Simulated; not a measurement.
# How LiBr (Fm-3m) expands on warming, part 2 of 3

How much does LiBr expand with temperature?

What experiment has found for this phase:
- volume expansion coefficient 149.4 1e-6/K and heat capacity C_P per formula unit 48.9 J/mol/K near room temperature (given in “High-Throughput Prediction of Finite-Temperature Properties using the Quasi-Harmonic Approximation”, 2016, arXiv:1603.06924)
- volume expansion coefficient 146.7 1e-6/K near room temperature (given in “Descriptors for thermal expansion in solids”, 2017, arXiv:1701.03966)

DFT PBE, scalar-relativistic, plane waves, PAW (the session's first sound run).

So far. Step 2 (A first coarse run): The start is under 0.14 GPa at this level and looks like an insulator or semiconductor on this mesh. Step 4 (Tight relaxation): The residual pressure is 0.0022 GPa, small enough for phonons.

## Step 5: Relaxing at another setting

The functional, the potentials or the cutoff change, so the crystal is relaxed again at the new setting.

This step: DFT PBE+D3(BJ), scalar-relativistic, plane waves, PAW.

input.yaml reads:

```yaml
crystal:
  lattice:
    - [0.0, 2.7554039701, 2.7554039701]
    - [2.7554039701, 0.0, 2.7554039701]
    - [2.7554039701, 2.7554039701, 0.0]
  atoms:
    - { symbol: Li, position: [0.0, 0.0, 0.0] }
    - { symbol: Br, position: [0.5, 0.5, 0.5] }
kpoints:
  mp_grid: { grid: [8, 8, 8] }
hamiltonian:
  xc: pbe
  dispersion: d3bj
scf:
  occupations: { method: fixed }
output:
  forces: true
  stress: true
  eigenvalues: true
relax:
  adjacent_minimum: "off"
  f_tol: 0.001
  max_steps: 60
  cell: { stress_tol: 0.01 }
```

Run with:

```
$ dft run input.yaml --threads 4 --pin off --max-ram 16384MiB --backend cpu --events-out ev --progress --plain --runs-dir out
```

Numbers of over 12 decimals in the logs are rounded to 6 here.

The log of the run:

```text
[...]
Crystal: 2 atoms, lattice volume = 41.839 Å³
Basis set: ecut = 420 eV, 869 PW (Γ), exchange–correlation on 54×54×54 points (8 copies of the dense FFT grid, shifted against one another)
Bands: 9, of which v1, the nominal top of the filled ones, is band 5 counted from 1 (4 counted from 0)
Symmetry: 48 space group operations
[...]
k-points: 29 of 512
[...]
SCF iter   1: F=—  HF=-2991.436882 eV  |F-HF|=—  |Δ(HF+E_count)|=         —  Δρ=4.38e-4  dr2=1.37e-4  ethr=1.77e-3  ⟨swp⟩=5.5  Hψ=1624  notcnv=0  defer=50
[...]
SCF iter   6: F=-2991.436899 eV  HF=-2991.436899 eV  |F-HF|=1.82e-12  |Δ(HF+E_count)|=  5.50e-11  Δρ=6.28e-8  dr2=1.39e-12  ethr=1.77e-12  ⟨swp⟩=4.8  Hψ=1346  notcnv=0
SCF 1 converged in 6 iterations: F = -2991.436899 eV  dr2 = 1.39e-12
[...]
relax step   1: F+E_penalty+E_count = -2991.43689882 eV  Δ(F+E_penalty+E_count) = +0.000e0 eV  max|allowed force component| = 4.565e-30 eV/Å  Δτ_max = 0.0000 Å  P = -1.907 GPa  Ω = 41.839 Å³  (6 SCF iters, dr2 threshold 1.00e-7 eV, accepted)
Crystal: 2 atoms, lattice volume = 38.857 Å³
Basis set: ecut = 420 eV, 749 PW (Γ), exchange–correlation on 54×54×54 points (8 copies of the dense FFT grid, shifted against one another)
[...]
SCF iter   5: F=-2991.455597 eV  HF=-2991.455597 eV  |F-HF|=4.63e-9  |Δ(HF+E_count)|=   1.86e-7  Δρ=2.59e-6  dr2=2.29e-9  ethr=1.68e-9  ⟨swp⟩=3.7  Hψ=1331  notcnv=0
SCF 2 converged in 5 iterations: F = -2991.455597 eV  dr2 = 2.29e-9
relax step   2: F+E_penalty+E_count = -2991.45559698 eV  Δ(F+E_penalty+E_count) = -1.870e-2 eV  max|allowed force component| = 1.920e-29 eV/Å  Δτ_max = 0.0000 Å  P = +0.047 GPa  Ω = 38.857 Å³  energy of the carried Pulay correction = +1.481e-4 eV  (5 SCF iters, dr2 threshold 2.00e-7 eV, accepted)
Crystal: 2 atoms, lattice volume = 38.924 Å³
[...]
SCF iter   3: F=-2991.455602 eV  HF=-2991.455602 eV  |F-HF|=1.08e-9  |Δ(HF+E_count)|=   6.91e-8  Δρ=2.22e-6  dr2=2.18e-9  ethr=5.51e-11  ⟨swp⟩=6.2  Hψ=1672  notcnv=0
SCF 3 converged in 3 iterations: F = -2991.455602 eV  dr2 = 2.18e-9
relax step   3: F+E_penalty+E_count = -2991.45560205 eV  Δ(F+E_penalty+E_count) = -5.066e-6 eV  max|allowed force component| = 3.911e-30 eV/Å  Δτ_max = 0.0000 Å  P = -0.006 GPa  Ω = 38.924 Å³  energy of the carried Pulay correction = +1.446e-4 eV  (3 SCF iters, dr2 threshold 5.51e-9 eV, accepted)
[...]
SCF iter   5: F=-2991.455422 eV  HF=-2991.455422 eV  |F-HF|=1.82e-12  |Δ(HF+E_count)|=  1.05e-11  Δρ=2.78e-8  dr2=2.01e-13  ethr=1.00e-12  ⟨swp⟩=8.7  Hψ=1500  notcnv=0
SCF 4 converged in 5 iterations: F = -2991.455422 eV  dr2 = 2.01e-13
relax step   4: F+E_penalty+E_count = -2991.45542193 eV  Δ(F+E_penalty+E_count) = +1.801e-4 eV  max|allowed force component| = 3.201e-30 eV/Å  Δτ_max = 0.0000 Å  P = -0.003 GPa  Ω = 38.924 Å³  stress off target by 2.52e-3 GPa  SCF on the basis re-selected at this cell (its energy is not comparable with the rows above)  (5 SCF iters)
[...]
SCF converged after 5 iterations
Free energy (F): -2991.455422 eV
[...]
Internal energy: -2991.455422 eV  (E = F + TS)
E sigma→0 (E₀):  -2991.455422 eV
Fermi energy:    2.648011 eV
[...]
--- Stress (GPa, compression-positive) ---
       -0.002518       0.000000      -0.000000
        0.000000      -0.002518       0.000000
       -0.000000       0.000000      -0.002518
  P = ⅓ Tr σ = -0.0025 GPa (-0.025 kbar)
--- Band table (eV; the first three rows and the last of 29) ---
[...]
--- Relaxed structure (3 steps of the walk, 3 accepted, 1 SCFs on fresh bases) ---
[...]
cell:  # Å, volume = 38.9239 Å³
    - [0, 2.689855, 2.689855]
    - [2.689855, 0, 2.689855]
    - [2.689855, 2.689855, 0]
  atoms:
    - { symbol: Li, position: [0, 0, 0] }
    - { symbol: Br, position: [0.5, 0.5, 0.5] }
```

The job ended after 0.98 s (4 threads of Intel Xeon Platinum 8375C at 2.90GHz (Ice Lake), shared host; peak memory 0.37 GiB).

Step by step:

| step | energy less that of the first step (eV) | largest force component (eV/Å) | pressure (GPa) | volume (Å³) |
| --- | --- | --- | --- | --- |
| 1 | 0.0000 | 0.0000 | -1.91 | 41.84 |
| 2 | -0.0187 | 0.0000 | 0.05 | 38.86 |
| 3 | -0.0187 | 0.0000 | -0.01 | 38.92 |
| 4* | -0.0185 | 0.0000 | 0.00 | 38.92 |

Relaxation steps marked * repeat the geometry before them on a plane-wave basis chosen anew for their cell, so energy and pressure can jump there.

Forces are held to the 48 operations that the run works with; a distortion that breaks them can't arise in this run.

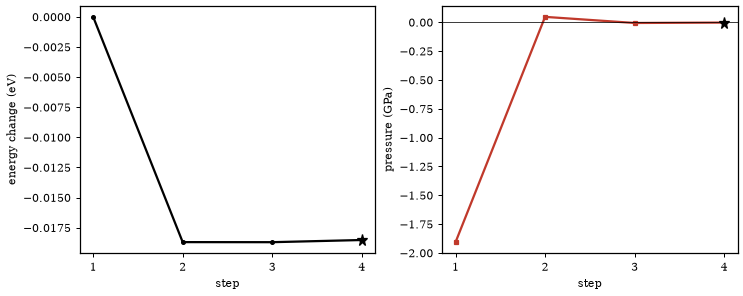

Energy and pressure along the relaxation. Stars mark steps on a basis chosen anew.

```
conventional cell, symmetrised  before  after  change
                         a (Å)   5.511  5.380  -2.4 %
                         b (Å)   5.511  5.380  -2.4 %
                         c (Å)   5.511  5.380  -2.4 %
              volume (Å³/atom)   20.92  19.46  -7.0 %
```

Final coordinates:

```xyz
2
Lattice="0.0000 2.6899 2.6899 2.6899 0.0000 2.6899 2.6899 2.6899 0.0000" Properties=species:S:1:pos:R:3 pbc="T T T"
Li    0.0000    0.0000    0.0000
Br    2.6899    2.6899    2.6899
```

Numbers from this step:

| Property | Result |
| --- | --- |
| pressure | -0.002518 GPa |
| gap on the k-mesh | 5.246 eV |
| volume per atom | 19.46 Å³ |

The residual pressure is -0.0025 GPa, small enough for phonons.

## Step 6: The quasi-harmonic study

The study relaxes the crystal at several strains, solves the phonons on some of them and minimises the free energy at each temperature (static energy, vibrations, the electrons in a metal, and PV under a set pressure); the q-mesh sets how far the force constants reach.

input.yaml, the sections that differ from step 5:

```yaml
crystal:
  lattice:
    - [0.0, 2.6898551527, 2.6898551527]
    - [2.6898551527, 0.0, 2.6898551527]
    - [2.6898551527, 2.6898551527, 0.0]
  atoms:
    - { symbol: Li, position: [0.0, 0.0, 0.0] }
    - { symbol: Br, position: [0.5, 0.5, 0.5] }
output:
  eigenvalues: true
phonons:
  method: dfpt
  qmesh: [4, 4, 4]
  temperatures: { t_max: 500.0, t_step: 25 }
  thermal_expansion: {}
# kpoints, hamiltonian, scf: as in step 5
# relax: removed
```

The log of the run:

```text
[...]
Crystal: 2 atoms, lattice volume = 38.924 Å³
Basis set: ecut = 487.2 eV, 941 PW (Γ), exchange–correlation on 60×60×60 points (8 copies of the dense FFT grid, shifted against one another)
Bands: 9, of which v1, the nominal top of the filled ones, is band 5 counted from 1 (4 counted from 0)
Symmetry: 48 space group operations
[...]
k-points: 29 of 512
[...]
SCF iter   1: F=—  HF=-2991.456186 eV  |F-HF|=—  |Δ(HF+E_count)|=         —  Δρ=3.97e-4  dr2=9.10e-5  ethr=1.77e-3  ⟨swp⟩=5.4  Hψ=1642  notcnv=0  defer=53
[...]
SCF iter   8: F=-2991.455997 eV  HF=-2991.455997 eV  |F-HF|=2.73e-12  |Δ(HF+E_count)|=  2.41e-11  Δρ=7.77e-8  dr2=1.99e-12  ethr=1.00e-12  ⟨swp⟩=8.2  Hψ=1517  notcnv=0
SCF 1 converged in 8 iterations: F = -2991.455997 eV  dr2 = 1.99e-12
[...]
relax step   1: F+E_penalty+E_count = -2991.45599651 eV  Δ(F+E_penalty+E_count) = +0.000e0 eV  max|allowed force component| = 3.514e-29 eV/Å  Δτ_max = 0.0000 Å  (8 SCF iters, accepted)
SCF converged after 8 iterations
Free energy (F): -2991.455997 eV
[...]
Internal energy: -2991.455997 eV  (E = F + TS)
E sigma→0 (E₀):  -2991.455997 eV
Fermi energy:    2.647904 eV
[...]
--- Stress (GPa, compression-positive) ---
       -0.003053       0.000000       0.000000
       -0.000000      -0.003053       0.000000
       -0.000000       0.000000      -0.003053
  P = ⅓ Tr σ = -0.0031 GPa (-0.031 kbar)
--- Band table (eV; the first three rows and the last of 29) ---
[...]
── thermal expansion: 3 new cells, 3 in all ──
thermal expansion: variable-cell relaxation of cell 1
thermal expansion: relaxation of cell 1
thermal expansion: relaxation of cell 2
thermal expansion: relaxation of cell 3
── thermal expansion: 2 new cells, 5 in all ──
thermal expansion: relaxation of cell 4
thermal expansion: lower-state search of cell 4
thermal expansion: phonons of cell 4
thermal expansion: relaxation of cell 5
thermal expansion: phonons of cell 5
── thermal expansion: 8 new cells, 13 in all ──
thermal expansion: relaxation of cell 6
thermal expansion: relaxation of cell 7
thermal expansion: relaxation of cell 8
thermal expansion: relaxation of cell 9
thermal expansion: relaxation of cell 10
thermal expansion: relaxation of cell 11
thermal expansion: relaxation of cell 12
thermal expansion: relaxation of cell 13
thermal expansion: phonons of cell 6
thermal expansion: phonons of cell 7
thermal expansion: phonons of cell 8
thermal expansion: phonons of cell 9
thermal expansion: phonons of cell 10
--- Relaxed structure (1 steps of the walk, 1 accepted, 0 SCFs on fresh bases) ---
  F+E_penalty+E_count = -2991.45599651 eV   max|allowed force component| = 3.514e-29 eV/Å
  atoms:
    - { symbol: Li, position: [0.0, 0.0, 0.0] }
    - { symbol: Br, position: [0.500000, 0.500000, 0.500000] }
--- Thermal expansion: 13 cells in 3 rounds, 0 GPa ---
  no lower state was reached at cell 4
  without vibrations: a 3.80391, b 3.80391, c 3.80391 Å, V 38.9201 Å³, B 30.85 GPa
  at 0 K: a 3.82436, b 3.82436, c 3.82436 Å, V 39.5514 Å³, B 29.30 GPa
  zero-point expansion: a +0.538, b +0.538, c +0.538, V +1.622 %
      T/K        a/Å        b/Å        c/Å       V/Å³ | expansion of a, b, c, V (1e-6/K)   | that of V in the mean from 25 °C | C_P, C_V (J/mol K of the cell) | B_T, B_S (GPa)
     0.00    3.82436    3.82436    3.82436    39.5514 |    0.00    0.00    0.00    0.00 |  105.64 |     0.000     0.000 |    29.30    29.30
    50.00    3.82527    3.82527    3.82527    39.5795 |   13.58   13.58   13.58   40.75 |  124.15 |    17.034    16.976 |    29.10    29.20
   100.00    3.82966    3.82966    3.82966    39.7161 |   30.96   30.96   30.96   92.89 |  138.60 |    33.827    33.243 |    28.26    28.76
   150.00    3.83664    3.83664    3.83664    39.9335 |   40.94   40.94   40.94  122.81 |  149.45 |    42.272    40.797 |    27.11    28.09
   200.00    3.84517    3.84517    3.84517    40.2005 |   47.61   47.61   47.61  142.84 |  158.97 |    46.958    44.410 |    25.80    27.28
   250.00    3.85490    3.85490    3.85490    40.5064 |   53.45   53.45   53.45  160.34 |  168.49 |    50.134    46.321 |    24.32    26.32
   298.15    3.86538    3.86538    3.86538    40.8377 |   59.49   59.49   59.49  178.46 |       - |    52.700    47.397 |    22.71    25.25
   325.00    3.87176    3.87176    3.87176    41.0401 |   63.40   63.40   63.40  190.21 |  184.65 |    54.122    47.813 |    21.71    24.57
   375.00    3.88490    3.88490    3.88490    41.4595 |   72.72   72.72   72.72  218.16 |  198.15 |    57.098    48.373 |    19.58    23.11
   425.00    3.90034    3.90034    3.90034    41.9557 |   87.14   87.14   87.14  261.43 |  215.83 |    61.206    48.756 |    16.96    21.29
   475.00    3.91972    3.91972    3.91972    42.5845 |  114.86  114.86  114.86  344.57 |  241.88 |    68.575    49.032 |    13.51    18.90
   500.00    3.93224    3.93224    3.93224    42.9938 |  143.18  143.18  143.18  429.53 |  261.57 |    75.923    49.145 |    11.21    17.32
  the static fit leaves 0.001 meV an atom of the energies and, of the stresses, 0.000 GPa of each cell's largest along a strain (root mean squares over the cells), whose Pulay part it has at -0.008 GPa
  vibrations' free energy: its fit leaves 0.0006 meV an atom at the most
  the electrons' free energy at temperature is not in it: every band gap is over 0.52 eV
  free energies summed between the sampled wave vectors
  estimated error of the fitted expansion in any direction: up to 7.727e-6/K, at 500 K (an estimate, not a bound: it was exceeded on models of known expansion)
  the energies and the vibrations are of d3bj (s6 = 1.0, s8 = 0.7875, a1 = 0.4289, a2_bohr = 4.4407) at the weights and the pressure of the crystal at rest
  by sums over the sampled wave vectors an expansion of the volume parts by up to 8.90e-6/K
  by a static energy of one degree less an expansion of the volume parts by up to 2.20e-6/K
  band gaps on the cells' k-points are 4.693 to 5.395 eV
```

Elapsed: 4.5 min, on 4 threads; peak memory 0.89 GiB; 17 min of CPU time.

This step gave:

```yaml
pressure: -0.003053 GPa
volume_expansion_coefficient_at_298_k: 178.5 1e-6/K
c_p_at_298_k: 26.35 J/mol-atom/K
entropy_at_298_k: 37.30 J/mol-atom/K
isothermal_bulk_modulus_at_298_k: 22.71 GPa
grueneisen_parameter_at_298_k: 2.103
volume_at_298_k: 20.42 Å³/atom
principal_linear_expansion_coefficients_at_298_k: 59.49, 59.49, 59.49 1e-6/K
```

Strained cells of the study; zero-point energy where phonons were solved; the pressures are stresses at a fixed cutoff and can carry an offset from the finite basis. Expansion cells, by row:

```
cell  |a| (Å)  |b| (Å)  |c| (Å)  V (Å³/atom)  E - E_lowest (meV/atom)  pressure, compression positive (GPa)  gap (eV)  zero-point energy (meV/atom)
   1    3.804    3.804    3.804        19.46                        0                                -0.011     5.246                             -
   2    3.834    3.834    3.834        19.93                     1.06                                -0.711     5.132                             -
   3    3.774    3.774    3.774           19                    1.082                                 0.765     5.365                             -
   4    3.804    3.804    3.804        19.46                        0                                -0.015     5.245                         30.27
   5    3.823    3.823    3.823        19.76                    0.426                                -0.461     5.174                         29.39
   6     3.83     3.83     3.83        19.87                     0.79                                -0.618     5.148                         29.06
   7    3.856    3.856    3.856        20.28                    3.074                                -1.169     5.053                         27.85
   8    3.883    3.883    3.883         20.7                    6.783                                -1.671     4.962                         26.64
   9    3.909    3.909    3.909        21.13                    11.85                                -2.126     4.874                         25.42
  10    3.936    3.936    3.936        21.56                     18.2                                -2.538     4.789                         24.19
  11    3.766    3.766    3.766        18.89                    1.692                                 0.969     5.395                             -
  12    3.785    3.785    3.785        19.18                     0.41                                 0.461     5.319                             -
  13    3.968    3.968    3.968        22.08                    27.16                                -2.969     4.693                             -
```

Quasi-harmonic; a, b, c are the run's own cell vectors. Expansion, by row:

```csv
T (K),a (Å),b (Å),c (Å),alpha (deg),beta (deg),gamma (deg),cell volume (Å³/cell),alpha_a (1e-6/K),alpha_b (1e-6/K),alpha_c (1e-6/K),alpha_V (1e-6/K),C_P (J/mol-atom/K),C_V (J/mol-atom/K),S (J/mol-atom/K),B_T (GPa),B_S (GPa),Grueneisen,extrapolation,fit error (1e-6/K)
0,3.824,3.824,3.824,60,60,60,39.55,0,0,0,0,0,0,0,29.3,29.3,-,0,0
25,3.824,3.824,3.824,60,60,60,39.55,3.7,3.7,3.7,11.09,2.433,2.432,0.792,29.27,29.29,1.59,0,0.01
50,3.825,3.825,3.825,60,60,60,39.58,13.58,13.58,13.58,40.75,8.517,8.488,4.379,29.1,29.2,1.665,0,0.02
75,3.827,3.827,3.827,60,60,60,39.63,23.34,23.34,23.34,70.03,13.4,13.28,8.805,28.74,29.02,1.809,0,0.02
100,3.83,3.83,3.83,60,60,60,39.72,30.96,30.96,30.96,92.89,16.91,16.62,13.17,28.26,28.76,1.889,0,0.03
125,3.833,3.833,3.833,60,60,60,39.82,36.6,36.6,36.6,109.8,19.37,18.87,17.23,27.71,28.45,1.933,0,0.03
150,3.837,3.837,3.837,60,60,60,39.93,40.94,40.94,40.94,122.8,21.14,20.4,20.92,27.11,28.09,1.963,0,0.03
175,3.841,3.841,3.841,60,60,60,40.06,44.49,44.49,44.49,133.5,22.45,21.45,24.28,26.47,27.7,1.987,0,0.05
200,3.845,3.845,3.845,60,60,60,40.2,47.61,47.61,47.61,142.8,23.48,22.2,27.35,25.8,27.28,2.009,0,0.06
225,3.85,3.85,3.85,60,60,60,40.35,50.54,50.54,50.54,151.6,24.33,22.75,30.17,25.08,26.82,2.031,0,0.08
250,3.855,3.855,3.855,60,60,60,40.51,53.45,53.45,53.45,160.3,25.07,23.16,32.77,24.32,26.32,2.054,0,0.09
275,3.86,3.86,3.86,60,60,60,40.67,56.47,56.47,56.47,169.4,25.75,23.47,35.19,23.51,25.79,2.078,0,0.09
298.1,3.865,3.865,3.865,60,60,60,40.84,59.49,59.49,59.49,178.5,26.35,23.7,37.3,22.71,25.25,2.103,0,0.08
300,3.866,3.866,3.866,60,60,60,40.85,59.74,59.74,59.74,179.2,26.4,23.71,37.46,22.64,25.21,2.105,0,0.08
325,3.872,3.872,3.872,60,60,60,41.04,63.4,63.4,63.4,190.2,27.06,23.91,39.6,21.71,24.57,2.135,0,0.08
350,3.878,3.878,3.878,60,60,60,41.24,67.65,67.65,67.65,202.9,27.77,24.06,41.63,20.69,23.88,2.167,0,0.13
375,3.885,3.885,3.885,60,60,60,41.46,72.72,72.72,72.72,218.2,28.55,24.19,43.57,19.58,23.11,2.205,0,0.23
400,3.892,3.892,3.892,60,60,60,41.7,79.01,79.01,79.01,237,29.47,24.29,45.44,18.35,22.26,2.248,0,0.36
425,3.9,3.9,3.9,60,60,60,41.96,87.14,87.14,87.14,261.4,30.6,24.38,47.26,16.96,21.29,2.298,0,0.45
450,3.909,3.909,3.909,60,60,60,42.25,98.29,98.29,98.29,294.9,32.11,24.45,49.05,15.38,20.19,2.359,0,0.3
475,3.92,3.92,3.92,60,60,60,42.58,114.9,114.9,114.9,344.6,34.29,24.52,50.84,13.51,18.9,2.435,0,1.11
500,3.932,3.932,3.932,60,60,60,42.99,143.2,143.2,143.2,429.5,37.96,24.57,52.68,11.21,17.32,2.537,0,7.73
```

(Continued in part 3 of 3.)

[Logs are printed without paths, hosts, clocks, repeated set-up lines and the standing remarks that a program may print on its own settings, such as how far it seeks lower states.]

[Hosts, paths, dates, database ids (printed as entryN), source tags and the programs' standing remarks are cut or masked in the printed files.]

[A step with changed settings may run another functional than the one named; its input shows which.]
